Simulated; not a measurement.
Ta: single-point calculation

System: Ta (Im-3m, 2 atoms in the cell).
Method: DFT PBE, scalar-relativistic, plane waves, PAW, no spin polarisation.

The structure derives from an entry of the Crystallography Open Database. It belongs to a series of runs on one base structure; here: bulk in the cell of the (1 1 0) plane. Figures and captions count atoms from 1; the log counts them from 0 in places.

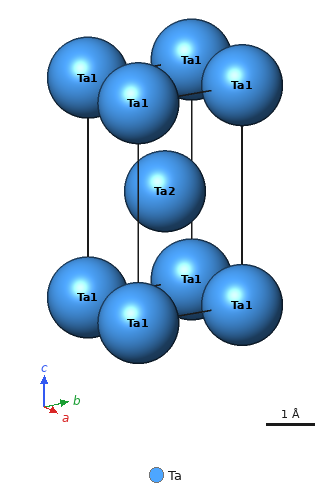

Fig. 1: The input geometry (spheres-only view of the reduced cell, seen slightly off an axis; atoms are numbered from 1 in the order of the input). An atom can appear more than once, as a periodic image.

### Key numbers

```json
{"quantity": "outcome", "value": "converged"}
{"quantity": "space group (tolerance 0.01 Å)", "value": "Im-3m (229)"}
{"quantity": "electrons treated", "value": "26"}
{"quantity": "free energy", "value": "−19864.5138 eV"}
{"quantity": "Fermi energy", "value": "18.335 eV"}
{"quantity": "gap on the k-point mesh", "value": "none (metallic)"}
{"quantity": "pressure", "value": "0.05 GPa"}
{"quantity": "largest force (length of the vector)", "value": "under 0.001 eV/Å"}
{"quantity": "hardware", "value": "4 threads of Intel Xeon @ 2.50GHz (Skylake/Cascade Lake), 189 GiB of memory available, shared host"}
{"quantity": "wall time", "value": "4 s (CPU time 14 s)"}
{"quantity": "peak memory", "value": "0.46 GiB"}
```

### Remarks

Spin–orbit coupling is left out, which matters for Ta.

### Input file
```yaml
crystal:
  lattice:
    - [2.8741561384, 0.0, 0.0]
    - [-1.9161040923, 2.7097803942, 0.0]
    - [0.0, 0.0, 4.6934773201]
  atoms:
    - { symbol: Ta, position: [0.0, 0.0, 0.0] }
    - { symbol: Ta, position: [0.0, 0.5, 0.5] }
basis:
  ecutwfc: 420
kpoints:
  mp_grid: { grid: [14, 14, 8] }
hamiltonian:
  xc: pbe
scf:
  occupations: { method: gaussian, width: 0.1 }
output:
  forces: true
  stress: true
  eigenvalues: true
```

Run as:
```bash
dft run input.yaml --threads 4 --pin off --max-ram 11264MiB --backend cpu --events-out ev --progress --plain --runs-dir out
```

### Log
```
Engine: dft, x86_64-unknown-linux-gnu
Pseudopotentials: kind: paw
Pseudopotential: Ta, paw, valence charge 13, recommended cutoff 420 eV (normal), Ta.paw
Functional definition: PBE
  parameter kappa = 0.804
  parameter beta = 0.06672455060314922
  exchange = pbe_x(kappa = kappa, mu = beta*pi^2/3)
  correlation = pbe_c(beta = beta)
Crystal: 2 atoms, lattice volume = 36.554 Å³
Basis set: ecut = 420 eV, 729 PW (Γ), exchange–correlation on 40×48×64 points (8 copies of the dense FFT grid, shifted against one another)
Bands: 17, of which v1, the nominal top of the filled ones, is band 13 counted from 1 (12 counted from 0)
Symmetry: 16 space group operations
Space group: Im-3m (ITA 229), of the structure as read, at distance tolerance 3.3e-5 Å
k-points: 285 of 1568
Non-local potential: Ta, projectors of the file, l = 0: 3, l = 1: 2, l = 2: 2, l = 3: 1
PAW form: soft (Blöchl's): semilocal exchange-correlation on the pseudo side does not see the compensation charge
PAW one-centre angular grid: Ta, 590 points (default); XC on 64 Gauss nodes
Initial density: superposition of atomic densities (neutral atoms: chi_scale 0, normalization atom), corrected by the library's trained network
Initial wavefunctions: pseudopotential atomic-orbital guess
Functional: x = pbe(κ = 0.804, μ = 0.2195149727645171), c = pbe(β = 0.06672455060314922)
SCF iter   1: F=—  HF=-19864.513193 eV  |F-HF|=—  |Δ(HF+E_count)|=         —  Δρ=2.11e-3  dr2=4.77e-4  ethr=1.77e-3  ⟨swp⟩=5.0  Hψ=21292  notcnv=0
preconditioner: auto → none  [metal: Δε(μ)=0.015 eV  Ē_g=4.933 eV  σ=0.100 eV  W_gap=0.08  n_scr=6 (ndim 8)  ℏωp=19.4 eV  f_vac=0.000  D(μ)=2.17/eV (n_scr^D=22)  sad-step TF]
SCF iter   2: F=—  HF=-19864.513649 eV  |F-HF|=—  |Δ(HF+E_count)|=   4.56e-4  Δρ=1.20e-3  dr2=1.95e-4  ethr=1.84e-6  ⟨swp⟩=2.5  Hψ=10735  notcnv=0
SCF iter   3: F=—  HF=-19864.513826 eV  |F-HF|=—  |Δ(HF+E_count)|=   1.78e-4  Δρ=3.71e-4  dr2=3.24e-5  ethr=7.51e-7  ⟨swp⟩=3.0  Hψ=8539  notcnv=0
SCF iter   4: F=—  HF=-19864.513822 eV  |F-HF|=—  |Δ(HF+E_count)|=   3.98e-6  Δρ=1.53e-4  dr2=3.78e-6  ethr=1.25e-7  ⟨swp⟩=2.9  Hψ=8464  notcnv=0
SCF iter   5: F=—  HF=-19864.513821 eV  |F-HF|=—  |Δ(HF+E_count)|=   1.12e-6  Δρ=3.40e-5  dr2=1.26e-7  ethr=1.46e-8  ⟨swp⟩=2.1  Hψ=7872  notcnv=0
SCF iter   6: F=-19864.513821 eV  HF=-19864.513821 eV  |F-HF|=7.28e-11  |Δ(HF+E_count)|=   2.57e-8  Δρ=7.38e-7  dr2=1.17e-10  ethr=3.85e-10  ⟨swp⟩=5.0  Hψ=18477  notcnv=0
SCF 1 converged in 6 iterations: F = -19864.513821 eV  dr2 = 1.17e-10
  greatest PAW one-centre occupation: 0.999 electrons in one spin orbital (limit 2), on the Ta atom at site 1 (counted from 0), in its partial waves of l = 0
SCF converged after 6 iterations
Free energy (F): -19864.513821 eV
Harris-Foulkes:  -19864.513821 eV  (|F-HF|=7.28e-11)
Internal energy: -19864.502998 eV  (E = F + TS)
E sigma→0 (E₀):  -19864.508410 eV
Entropy (-TS):   -0.010823 eV (-5.411 meV/atom)
Fermi energy:    18.334919 eV
--- Per-component energies (eV) ---
  E_band       = -214.967270
  E_kinetic    = 731.238938
  E_local      = -1111.614656  (includes V_loc(G=0)·N_el)
  E_nonlocal   = 29.462145
  E_hartree    = 384.813860
  E_xc         = -436.697836
  E_vxc        = -407.802329  (∫ρ·V_xc dr)
  E_paw        = -16793.196577  (= ΣΔE_a)
  E_vpaw       = -225.879557  (= ΣTr[D̂ρ^β])
  E_aug_tail   = 0.000266  (compensation charges beyond the density's cutoff)
  E_ewald      = -2668.509138
  E_smearing   = -0.010823  (= −TS)
  E_closure    = 0.000000  (closes the sum)
  Σ components = -19864.513821   (vs F -19864.513821, Δ=0.00e0)
--- Forces (eV/Å), atoms counted from 1 ---
  atom   1  Ta    -0.00000000     0.00000000     0.00000000
  atom   2  Ta    -0.00000000    -0.00000000     0.00000000
  max |Σ_I F_I| component: 1.24e-29 eV/Å
--- Stress (GPa, compression-positive) ---
       -0.120983      -0.211337       0.000000
       -0.211337       0.028455      -0.000000
        0.000000      -0.000000       0.250438
  P = ⅓ Tr σ = 0.0526 GPa (0.526 kbar)
--- Band table (eV; the first three rows and the last of 285) ---
  k-point 0: bands = ["-48.7804", "-48.6716", "-15.8699", "-15.1107", "-14.7560", "-14.7496", "-14.7478", "-14.7471", "10.4895", "14.0235", "16.8314", "19.0653", "19.0667", "19.0684", "19.8540", "22.1635", "22.2896"]
  k-point 1: bands = ["-48.7763", "-48.6758", "-15.8302", "-15.0974", "-14.7933", "-14.7621", "-14.7557", "-14.7498", "10.6602", "14.0100", "16.8987", "18.9539", "19.0345", "19.2365", "19.4435", "22.1093", "22.2259"]
  k-point 2: bands = ["-48.7646", "-48.6877", "-15.7160", "-15.0592", "-14.9231", "-14.8027", "-14.7550", "-14.7505", "11.1508", "13.8911", "17.0957", "18.6532", "18.6888", "18.8913", "19.7340", "21.7662", "22.1859"]
  k-point 284: bands = ["-48.6312", "-48.6312", "-15.7056", "-15.7056", "-15.3256", "-15.3256", "-15.1543", "-15.1543", "15.4479", "15.4479", "16.4689", "16.4689", "19.4442", "19.4442", "20.0411", "20.0411", "25.5046"]
```
